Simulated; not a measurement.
# CaO (Fm-3m): Cs_Ca, q = 0

Wanted: the geometry of Cs_Ca at charge 0 in CaO (Fm-3m), and the states that it brings. We take a cell of 54 host atoms with 1 Ca taken out and 1 Cs put in.

Calculated with an electronic-structure code; plane-wave PAW DFT, r2SCAN; relaxation and single points of a defect supercell.

### 1. Starting point

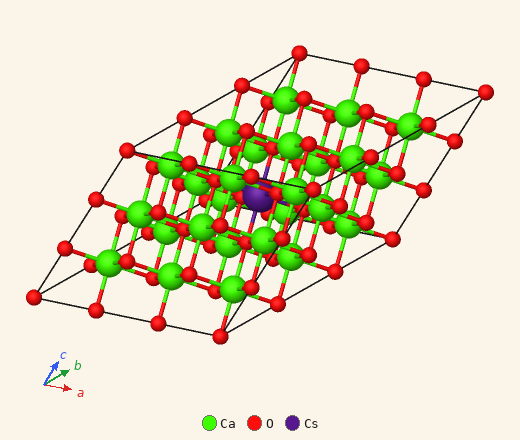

The cell as given, from a free direction (calcium green, oxygen red, caesium purple). Bonds to atoms that aren't drawn are left out. Some periodic images of atoms are drawn too.

The cell holds 54 atoms: 26 Ca, 27 O and 1 Cs. Its edges and angles: a = 10.173 Å, b = 10.173 Å, c = 10.173 Å, α = 60.0°, β = 60.0°, γ = 60.0°. It derives from CaO (space group Fm-3m). Nearest the centre at fractional (0.667, 0.667, 0.333): Cs51 at 0.00 Å, O28 at 2.40 Å, O44 at 2.40 Å, O32 at 2.40 Å, O34 at 2.40 Å, O46 at 2.40 Å, O50 at 2.40 Å, Ca21 at 3.39 Å.

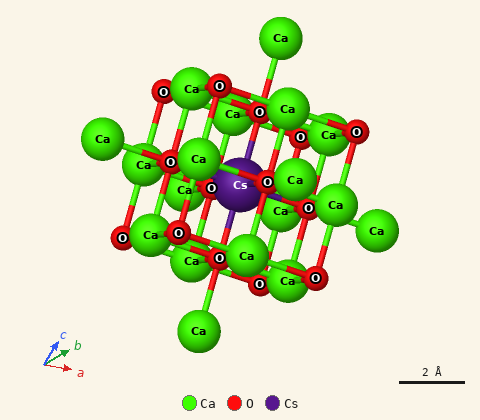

The atoms within 5 Å of the centre.

Screening for the image-charge correction: ε∞ = 3.85, ε0 = 16.67, computed on the host (DFPT, PBEsol, on the r2SCAN cell), and a cell off the functional's own equilibrium shifts the ionic part.

The cell's shortest repeat is 10.2 Å.

The run is spin-polarised, with the moment locked to 1 μB.

### 2. Relaxing the atoms, r2SCAN

Random displacements of about 0.05 Å break the site symmetry at the start, so that the relaxation can reach a distorted minimum if there is one. Forces are taken at one point at (¼, ¼, ¼). The electron count is odd, so at least one spin is unpaired; this run locks the moment at 1 μB.

q0_M1.relax/input.yaml reads:

```yaml
crystal:
  lattice:
    - [0.0, 7.19307716, 7.19307716]
    - [7.19307716, 0.0, 7.19307716]
    - [7.19307716, 7.19307716, 0.0]
  atoms:
    - { symbol: Ca, position: [0.0, 0.0, 0.0] }
    - { symbol: O, position: [0.16666667, 0.16666667, 0.16666667] }
    - { symbol: Ca, position: [0.0, 0.0, 0.33333333] }
    - { symbol: O, position: [0.16666667, 0.16666667, 0.5] }
    - { symbol: Ca, position: [0.0, 0.0, 0.66666667] }
    - { symbol: O, position: [0.16666667, 0.16666667, 0.83333333] }
    - { symbol: Ca, position: [0.0, 0.33333333, 0.0] }
    - { symbol: O, position: [0.16666667, 0.5, 0.16666667] }
    - { symbol: Ca, position: [0.0, 0.33333333, 0.33333333] }
    - { symbol: O, position: [0.16666667, 0.5, 0.5] }
    - { symbol: Ca, position: [0.0, 0.33333333, 0.66666667] }
    - { symbol: O, position: [0.16666667, 0.5, 0.83333333] }
    - { symbol: Ca, position: [0.0, 0.66666667, 0.0] }
    - { symbol: O, position: [0.16666667, 0.83333333, 0.16666667] }
    - { symbol: Ca, position: [0.0, 0.66666667, 0.33333333] }
    - { symbol: O, position: [0.16666667, 0.83333333, 0.5] }
    - { symbol: Ca, position: [0.0, 0.66666667, 0.66666667] }
    - { symbol: O, position: [0.16666667, 0.83333333, 0.83333333] }
    - { symbol: Ca, position: [0.33333333, 0.0, 0.0] }
    - { symbol: O, position: [0.5, 0.16666667, 0.16666667] }
    - { symbol: Ca, position: [0.33333333, 0.0, 0.33333333] }
    - { symbol: O, position: [0.5, 0.16666667, 0.5] }
    - { symbol: Ca, position: [0.33333333, 0.0, 0.66666667] }
    - { symbol: O, position: [0.5, 0.16666667, 0.83333333] }
    - { symbol: Ca, position: [0.33333333, 0.33333333, 0.0] }
    - { symbol: O, position: [0.5, 0.5, 0.16666667] }
    - { symbol: Ca, position: [0.33333333, 0.33333333, 0.33333333] }
    - { symbol: O, position: [0.5, 0.5, 0.5] }
    - { symbol: Ca, position: [0.33333333, 0.33333333, 0.66666667] }
    - { symbol: O, position: [0.5, 0.5, 0.83333333] }
    - { symbol: Ca, position: [0.33333333, 0.66666667, 0.0] }
    - { symbol: O, position: [0.5, 0.83333333, 0.16666667] }
    - { symbol: Ca, position: [0.33333333, 0.66666667, 0.33333333] }
    - { symbol: O, position: [0.5, 0.83333333, 0.5] }
    - { symbol: Ca, position: [0.33333333, 0.66666667, 0.66666667] }
    - { symbol: O, position: [0.5, 0.83333333, 0.83333333] }
    - { symbol: Ca, position: [0.66666667, 0.0, 0.0] }
    - { symbol: O, position: [0.83333333, 0.16666667, 0.16666667] }
    - { symbol: Ca, position: [0.66666667, 0.0, 0.33333333] }
    - { symbol: O, position: [0.83333333, 0.16666667, 0.5] }
    - { symbol: Ca, position: [0.66666667, 0.0, 0.66666667] }
    - { symbol: O, position: [0.83333333, 0.16666667, 0.83333333] }
    - { symbol: Ca, position: [0.66666667, 0.33333333, 0.0] }
    - { symbol: O, position: [0.83333333, 0.5, 0.16666667] }
    - { symbol: Ca, position: [0.66666667, 0.33333333, 0.33333333] }
    - { symbol: O, position: [0.83333333, 0.5, 0.5] }
    - { symbol: Ca, position: [0.66666667, 0.33333333, 0.66666667] }
    - { symbol: O, position: [0.83333333, 0.5, 0.83333333] }
    - { symbol: Ca, position: [0.66666667, 0.66666667, 0.0] }
    - { symbol: O, position: [0.83333333, 0.83333333, 0.16666667] }
    - { symbol: Cs, position: [0.66666667, 0.66666667, 0.33333333] }
    - { symbol: O, position: [0.83333333, 0.83333333, 0.5] }
    - { symbol: Ca, position: [0.66666667, 0.66666667, 0.66666667] }
    - { symbol: O, position: [0.83333333, 0.83333333, 0.83333333] }
  host:
    repeats: [3, 3, 3]
    atoms:
      - { symbol: Ca, position: [0.0, 0.0, 0.0] }
      - { symbol: O, position: [0.5, 0.5, 0.5] }
basis:
  ecutwfc: 500
  xc_grid: 2
hamiltonian:
  xc: r2scan
  pseudopotentials: { kind: paw, paw: { folder: soft_1 } }
kpoints:
  mp_grid: { grid: [1, 1, 1], shift: [0.25, 0.25, 0.25] }
magnetization:
  spin_polarized: true
  initial_magnetization: 1
  spin_locking: { lock_magnetization: hard }
scf:
  occupations: { method: fixed }
  max_iter: 100
output:
  forces: true
  charged_corrections:
    epsilon: 3.85
    static_epsilon: 16.67
    defect_position: [0.666667, 0.666667, 0.333333]
relax:
  f_tol: 0.02
  max_steps: 80
  random_displacement: { amplitude: 0.05, seed: 9324 }
checkpoint:
  write: "../q0_M1.relax.run"
  compress: false
  write_wavefunctions: true
  write_every: 100000
```

Started as:

```sh
dft run input.yaml --threads 4 --pin off --max-ram 15073MiB --backend cpu --events-out ev --progress --plain --runs-dir out
```

Numbers of over 12 decimals in the logs are rounded to 6 here.

The log of the run:

```text
[... repeated set-up lines and file paths are left out, and long positions are rounded to six places ...]
Warning: This run holds its total moment fixed (magnetization.spin_locking.lock_magnetization: hard) and mixes its density by anderson or broyden (scf.mixing.algorithm, typed or taken by auto). [...]
Engine: dft, aarch64-unknown-linux-gnu
Pseudopotentials: kind: paw
Pseudopotential: Ca, paw, valence charge 10, recommended cutoff 500 eV (meta_gga), soft_1/Ca.paw
Pseudopotential: O, paw, valence charge 6, recommended cutoff 500 eV (meta_gga), soft_1/O.paw
Pseudopotential: Cs, paw, valence charge 9, recommended cutoff 500 eV (meta_gga), soft_1/Cs.paw
Functional definition: r2SCAN
  parameter k0 = 0.174
  parameter k1 = 0.065
  parameter a1 = 4.9479
  exchange = r2scan_x(k0 = k0, k1 = k1, a1 = a1)
  correlation = r2scan_c
Crystal: 54 atoms, lattice volume = 744.345 Å³
Basis set: ecut = 500 eV, 18883 PW (Γ), exchange–correlation on 150×150×150 points (8 copies of the dense FFT grid, shifted against one another)
Bands: 270, of which v1, the nominal top of the filled ones, is band 216 counted from 1 (215 counted from 0)
Symmetry: 1 space group operations
k-points: 1
Non-local potential: Ca, projectors of the file, l = 0: 3, l = 1: 2, l = 2: 2
Non-local potential: O, projectors of the file, l = 0: 2, l = 1: 2, l = 2: 1
Non-local potential: Cs, projectors of the file, l = 0: 3, l = 1: 2, l = 2: 2, l = 3: 2
PAW form: soft (Blöchl's): semilocal exchange-correlation on the pseudo side does not see the compensation charge
PAW frozen core: Ca, regenerated for the run's functional (the file was generated under x = pbe(κ = 0.804, μ = 0.219515), c = pbe(β = 0.066725))
PAW frozen core: O, regenerated for the run's functional (the file was generated under x = pbe(κ = 0.804, μ = 0.219515), c = pbe(β = 0.066725))
PAW frozen core: Cs, regenerated for the run's functional (the file was generated under x = pbe(κ = 0.804, μ = 0.219515), c = pbe(β = 0.066725))
PAW one-centre angular grid: Ca, 302 points (default); XC on 160 Gauss nodes
PAW one-centre angular grid: O, 302 points (default); XC on 160 Gauss nodes
PAW one-centre angular grid: Cs, 302 points (default); XC on 160 Gauss nodes
Initial density: superposition of atomic densities (chi_scale 0.1, normalization cell, long waves kept (reshape's long-wave potential 0.04 eV rms))
Starting moments: Σ|m| = 1 μB on 54 of 54 sites
Initial wavefunctions: pseudopotential atomic-orbital guess
Functional: x = r2scan, c = r2scan; τ floored in thin density (d = 2e-4 eV/Å³)
SCF iter   1: F=—  HF=-68497.529931 eV  |F-HF|=—  |Δ(HF+E_count)|=         —  Δρ=4.43e-2 (↑4.21e-2 ↓4.43e-2)  dr2=4.70e1  dr2_τ=3.14e-1  dr2_m=2.43e-1  M=1.000 μB ∫|m|=1.087 μB  β_m=1.20  ethr=3.10e-3  ⟨swp⟩=5.0  Hψ=1661  notcnv=0  defer=108
preconditioner: auto → Resta (q_TF=auto, 2.491 Å⁻¹)  ε∞=3.1  [insulator: Δε(μ)=0.036 eV  Ē_g=18.266 eV  n_scr=180 (ndim 8)  ℏωp=26.5 eV  f_vac=0.000  ε∞_Penn≈3.1]
spin=Collinear: Resta preconditioning applied to the charge; magnetization (m = ρ↑ − ρ↓) channel mixes plain (no charge-response kernel on spin).
SCF iter   2: F=—  HF=-68493.110365 eV  |F-HF|=—  |Δ(HF+E_count)|=    4.42e0  Δρ=1.89e-2 (↑1.89e-2 ↓1.87e-2)  dr2=1.05e1  dr2_τ=2.04e-1  dr2_m=1.42e-2  M=1.000 μB ∫|m|=1.138 μB  β_m=1.20  ethr=3.10e-3  ⟨swp⟩=6.5  Hψ=1114  notcnv=0  defer=103  κ⁻¹=1.0e0(r=1)
SCF iter   3: F=—  HF=-68493.058192 eV  |F-HF|=—  |Δ(HF+E_count)|=   5.22e-2  Δρ=1.71e-2 (↑1.17e-2 ↓1.71e-2)  dr2=5.90e0  dr2_τ=7.56e-2  dr2_m=2.56e-1  M=1.000 μB ∫|m|=1.188 μB  β_m=1.20  ethr=2.44e-3  ⟨swp⟩=3.0  Hψ=768  notcnv=0  defer=104  κ⁻¹=9.0e-2(r=2)
SCF iter   4: F=—  HF=-68493.596030 eV  |F-HF|=—  |Δ(HF+E_count)|=   5.38e-1  Δρ=1.08e-2 (↑9.40e-3 ↓1.08e-2)  dr2=2.85e0  dr2_τ=3.87e-2  dr2_m=8.41e-2  M=1.000 μB ∫|m|=1.190 μB  β_m=1.20  ethr=1.37e-3  ⟨swp⟩=2.0  Hψ=709  notcnv=0  defer=103  κ⁻¹=5.8e-2(r=3)
SCF iter   5: F=—  HF=-68494.172640 eV  |F-HF|=—  |Δ(HF+E_count)|=   5.77e-1  Δρ=2.11e-2 (↑6.00e-3 ↓2.11e-2)  dr2=3.93e0  dr2_τ=1.05e-1  dr2_m=8.32e-1  M=1.000 μB ∫|m|=1.286 μB  β_m=1.20  ethr=6.62e-4  ⟨swp⟩=2.5  Hψ=829  notcnv=0  defer=104  κ⁻¹=5.6e-2(r=4)
SCF iter   6: F=—  HF=-68494.385100 eV  |F-HF|=—  |Δ(HF+E_count)|=   2.12e-1  Δρ=1.64e-2 (↑3.89e-3 ↓1.64e-2)  dr2=2.58e0  dr2_τ=5.40e-2  dr2_m=4.44e-1  M=1.000 μB ∫|m|=1.245 μB  β_m=1.20  ethr=6.62e-4  ⟨swp⟩=2.0  Hψ=693  notcnv=0  defer=104  κ⁻¹=5.0e-3(r=5)
SCF iter   7: F=—  HF=-68494.492900 eV  |F-HF|=—  |Δ(HF+E_count)|=   1.08e-1  Δρ=1.73e-2 (↑2.38e-3 ↓1.73e-2)  dr2=2.83e0  dr2_τ=5.52e-2  dr2_m=5.00e-1  M=1.000 μB ∫|m|=1.266 μB  β_m=1.20  ethr=5.99e-4  ⟨swp⟩=2.0  Hψ=723  notcnv=0  defer=103  κ⁻¹=2.5e-3(r=6)
SCF iter   8: F=—  HF=-68494.439752 eV  |F-HF|=—  |Δ(HF+E_count)|=   5.31e-2  Δρ=1.43e-2 (↑2.17e-3 ↓1.43e-2)  dr2=1.99e0  dr2_τ=3.53e-2  dr2_m=3.36e-1  M=1.000 μB ∫|m|=1.234 μB  β_m=1.20  ethr=5.99e-4  ⟨swp⟩=1.5  Hψ=508  notcnv=0  defer=101  κ⁻¹=4.5e-4(r=7)
SCF iter   9: F=—  HF=-68494.397327 eV  |F-HF|=—  |Δ(HF+E_count)|=   4.24e-2  Δρ=5.53e-3 (↑1.85e-3 ↓5.53e-3)  dr2=2.99e-1  dr2_τ=4.86e-3  dr2_m=4.30e-2  M=1.000 μB ∫|m|=1.175 μB  β_m=1.20  ethr=4.61e-4  ⟨swp⟩=2.0  Hψ=445  notcnv=0  defer=101  κ⁻¹=2.0e-4(r=8)
[...]
relax step   7: F+E_penalty+E_count = -68496.84016186 eV  Δ(F+E_penalty+E_count) = -1.775e-9 eV  max|allowed force component| = 8.222e-3 eV/Å  Δτ_max = 0.0000 Å  (5 SCF iters, accepted)
relax step   8: F+E_penalty+E_count = -68496.84018872 eV  Δ(F+E_penalty+E_count) = -2.686e-5 eV  max|allowed force component| = 4.052e-3 eV/Å  Δτ_max = 0.0008 Å  (12 SCF iters, accepted)
relax step   9: F+E_penalty+E_count = -68496.84020574 eV  Δ(F+E_penalty+E_count) = -1.703e-5 eV  max|allowed force component| = 2.162e-3 eV/Å  Δτ_max = 0.0007 Å  (12 SCF iters, accepted)
[...]
relax step  10: F+E_penalty+E_count = -68496.84021670 eV  Δ(F+E_penalty+E_count) = -1.096e-5 eV  max|allowed force component| = 1.380e-3 eV/Å  Δτ_max = 0.0010 Å  (13 SCF iters, accepted)
NSCF: frozen V_eff on 1 k-points
the band table was solved once a step of the walk had ended and its energy, with any forces and stress, was formed, with the checks that follow a solve (2468 applications of the Hamiltonian). They found nothing against the state; [...]
iter 1 solved again at ethr=1.00e-12 eV; its pass at ethr=3.10e-3 eV (dr2=3.39e-9 eV) is discarded
SCF iter   1: F=—  HF=-68496.840217 eV  |F-HF|=—  |Δ(HF+E_count)|=         —  Δρ=5.75e-7 (↑1.74e-7 ↓5.75e-7)  dr2=3.11e-9  dr2_τ=6.12e-11  dr2_m=4.81e-10  M=1.000 μB ∫|m|=1.193 μB  β_m=1.20  ethr=1.00e-12  ⟨swp⟩=2.0  Hψ=1922  notcnv=0
SCF iter   2: F=—  HF=-68496.840217 eV  |F-HF|=—  |Δ(HF+E_count)|=  1.02e-10  Δρ=7.21e-7 (↑2.06e-7 ↓7.21e-7)  dr2=3.70e-9  dr2_τ=1.39e-10  dr2_m=1.15e-9  M=1.000 μB ∫|m|=1.193 μB  β_m=1.20  ethr=1.00e-12  ⟨swp⟩=2.0  Hψ=927  notcnv=0  κ⁻¹=1.0e0(r=1)
SCF iter   3: F=—  HF=-68496.840217 eV  |F-HF|=—  |Δ(HF+E_count)|=  2.18e-10  Δρ=6.41e-7 (↑1.27e-7 ↓6.41e-7)  dr2=4.29e-9  dr2_τ=7.74e-11  dr2_m=6.90e-10  M=1.000 μB ∫|m|=1.193 μB  β_m=1.20  ethr=1.00e-12  ⟨swp⟩=2.0  Hψ=847  notcnv=0  κ⁻¹=1.4e-2(r=2)
SCF iter   4: F=-68496.840217 eV  HF=-68496.840217 eV  |F-HF|=2.18e-9  |Δ(HF+E_count)|=  1.46e-11  Δρ=5.94e-7 (↑1.08e-7 ↓5.94e-7)  dr2=3.29e-9  dr2_τ=5.80e-11  dr2_m=5.35e-10  M=1.000 μB ∫|m|=1.193 μB  ethr=1.00e-12  ⟨swp⟩=2.0  Hψ=838  notcnv=0
SCF 11 converged in 4 iterations: F = -68496.840217 eV  dr2 = 3.29e-9
NSCF: frozen V_eff on 1 k-points
the band table was solved once a step of the walk had ended and its energy, with any forces and stress, was formed, with the checks that follow a solve (1771 applications of the Hamiltonian). They found nothing against the state; [...]
SCF converged after 4 iterations
Stability not checked: this state was not tested for a lower state beside it, because the mixer in use, unlike msr1, does not test its closes by its own steps (another_mixer; see scf.mixing.algorithm and scf.lower_state_search)
Magnetization: 1.0000 μB (216.0000 up, 215.0000 down)
Absolute magnetization: 1.1946 μB (∫|ρ↑−ρ↓|, with the PAW one-centre terms)
Spin contamination: 0.0040 ħ² per cell (⟨S²⟩ above its minimum at these occupations)
Per-site moments (μB) at R_I (Å): [(0.00374001, 0.912772), (0.000711684, 0.978889), (-5.268259689775741e-5, 0.986962), [... 51 left out ...]
Free energy (F): -68496.840217 eV
Harris-Foulkes:  -68496.840217 eV  (|F-HF|=2.18e-9)
Internal energy: -68496.840217 eV  (E = F + TS)
E sigma→0 (E₀):  -68496.840217 eV
Fermi energy:    8.037763 (↑ 7.655250, ↓ 8.037763) eV
--- Per-component energies (eV) ---
  E_band       = -2849.828777
  E_kinetic    = 11429.140208
  E_local      = -23592.327447  (includes V_loc(G=0)·N_el)
  E_nonlocal   = 3750.839353
  E_hartree    = 7897.788303
  E_xc         = -5450.906352
  E_vxc        = -7673.083786  (∫ρ·V_xc dr)
  E_paw        = -32182.935499  (= ΣΔE_a)
  E_vpaw       = -3028.509858  (= ΣTr[D̂ρ^β])
  E_aug_tail   = 0.007147  (compensation charges beyond the density's cutoff)
  E_vtau       = 468.529005  (kinetic-family band-sum trace: ∫τ·v_τ [+ j·A + Jᵃ·Aᵃ] dr)
  E_ewald      = -30341.896095
  E_core_change = -6.549834  (= ΣΔE_core)
  E_smearing   = -0.000000  (= −TS)
  E_closure    = -0.000000  (closes the sum)
  Σ components = -68496.840217   (vs F -68496.840217, Δ=0.00e0)
--- Forces (eV/Å), atoms counted from 1 ---
  atom   1  Ca    -0.00085090    -0.00065062     0.00095048
  atom   2  O     -0.00093278    -0.00059876     0.00026739
  [... 25 atoms left out ...]
  atom  28  O     -0.00067385    -0.00069669    -0.00061278
  [... 3 atoms left out ...]
  atom  32  O     -0.00062132    -0.00187192     0.00044195
  atom  33  Ca    -0.00050042     0.00035368     0.00089592
  atom  34  O      0.00013518    -0.00066591    -0.00032008
  atom  35  Ca    -0.00172148    -0.00074024    -0.00002831
  [... 8 atoms left out ...]
  atom  44  O     -0.00192931    -0.00018324     0.00071937
  atom  45  Ca    -0.00075671     0.00004304    -0.00012070
  atom  46  O     -0.00119892     0.00032145     0.00076659
  [... 3 atoms left out ...]
  atom  50  O     -0.00153782    -0.00058689     0.00073644
  atom  51  Cs    -0.00111884    -0.00025657    -0.00046643
  [... 3 atoms left out ...]
  max |Σ_I F_I| component: 5.51e-2 eV/Å
--- Band table (eV) ---
  k-point 0 ↑: bands = ["-31.4452", "-31.4146", "-31.4121", "-31.3952", [... 262 left out ...] "16.0827", "16.0967", "16.1220", "16.1289"]
  k-point 0 ↓: bands = ["-31.4471", "-31.4170", "-31.4144", "-31.3970", [... 262 left out ...] "16.0875", "16.1040", "16.1286", "16.1369"]
--- Relaxed structure (10 steps of the walk, 10 accepted, 0 SCFs on fresh bases) ---
  F+E_penalty+E_count = -68496.84021670 eV   max|allowed force component| = 1.380e-3 eV/Å
  atoms:
    - { symbol: Ca, position: [0.003197, 0.002345, -0.003386] }
    - { symbol: O, position: [0.166950, 0.166117, 0.166874] }
    [... 25 atoms left out ...]
    - { symbol: O, position: [0.484969, 0.484142, 0.517018] }
    [... 3 atoms left out ...]
    - { symbol: O, position: [0.486198, 0.849741, 0.147181] }
    - { symbol: Ca, position: [0.331443, 0.667018, 0.331732] }
    - { symbol: O, position: [0.483698, 0.847398, 0.517625] }
    - { symbol: Ca, position: [0.330823, 0.666732, 0.669288] }
    [... 8 atoms left out ...]
    - { symbol: O, position: [0.850534, 0.485395, 0.147224] }
    - { symbol: Ca, position: [0.667860, 0.330620, 0.331752] }
    - { symbol: O, position: [0.848189, 0.482888, 0.517600] }
    [... 3 atoms left out ...]
    - { symbol: O, position: [0.849376, 0.848562, 0.147720] }
    - { symbol: Cs, position: [0.667137, 0.666400, 0.332451] }
    [... 3 atoms left out ...]
```

It took 7.2 min on 4 threads of Arm Neoverse V2, shared host; peak memory 3.2 GiB; 28 min of CPU time.

The steps of the relaxation:

```csv
step,energy less that of the first step (eV),largest force component (eV/Å)
1,0.0000,3.1306
2,-2.2059,0.6047
3,-2.4084,0.1518
4,-2.4150,0.0953
5,-2.4174,0.0660
6,-2.4193,0.0082
7,-2.4193,0.0082
8,-2.4193,0.0041
9,-2.4194,0.0022
10,-2.4194,0.0014
```

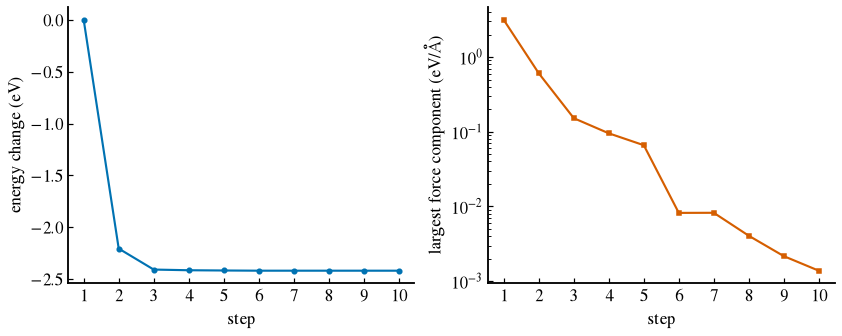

Energy and largest force along the relaxation.

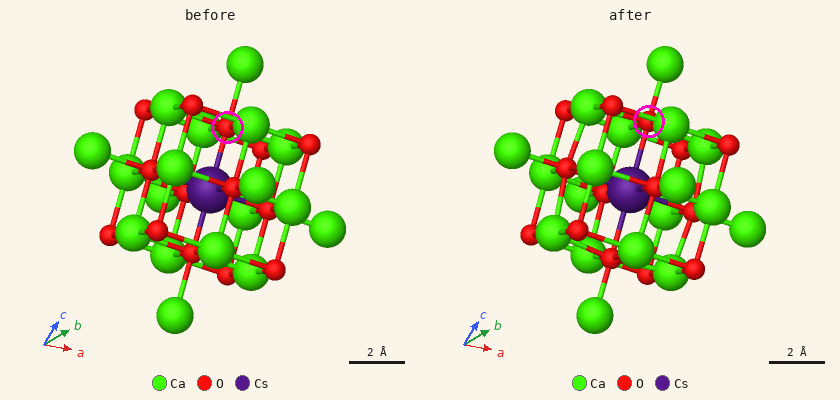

Before and after: the atoms that start within 5 Å of the centre. O34, which moves most, is ringed if it is among them.

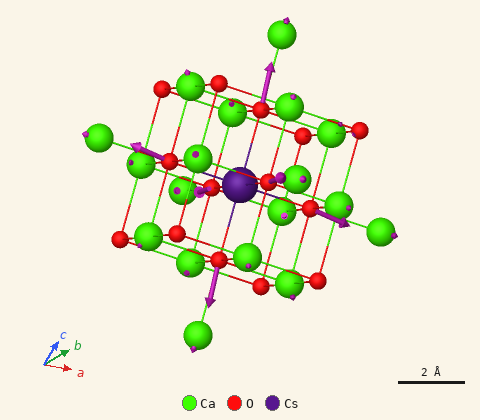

Displacements in the relaxation from the typed sites near the centre, exaggerated, the mean shift taken out; the longest in the cell stands for 0.24 Å.

The atoms that moved most (Å, from the sites as typed, ahead of the random displacement, the mean shift of all atoms taken out):

```csv
atom,dx,dy,dz,length
O34,0.237,0.013,-0.018,0.238
O46,0.013,0.237,-0.018,0.238
O32,-0.013,-0.236,0.017,0.237
O44,-0.236,-0.013,0.017,0.236
O28,0.018,0.018,-0.224,0.225
O50,-0.017,-0.017,0.224,0.225
Ca23,0.040,0.000,0.002,0.041
Ca11,0.000,0.040,0.002,0.040
```

The largest force component ends at 0.0014 eV/Å, within the tolerance of 0.02 eV/Å. The energy fell by 2.42 eV, counted from the randomly displaced start.

Neighbours of Cs51 at the end:

```csv
atom,distance (Å)
O50,2.621
O28,2.621
O34,2.634
O46,2.634
O32,2.634
O44,2.634
Ca39,3.414
Ca15,3.415
Ca33,3.415
Ca21,3.415
Ca45,3.416
Ca9,3.416
Ca53,3.420
Ca49,3.422
Ca35,3.424
Ca47,3.424
```

(Continued in part 2 of 2.)

[Logs are printed without paths, hosts, clocks, repeated set-up lines and the standing remarks that a program may print on its own settings, such as how far it seeks lower states.]

[Hosts, paths, dates, database ids (printed as entryN), source tags and the programs' standing remarks are cut or masked in the printed files.]

[A defect's name tells the site on which it was built; relaxed atoms can leave that site.]

[For some hosts the program warned that the k-mesh of the response run may be too coarse for force constants and the static dielectric constant; such warnings are not shown here.]
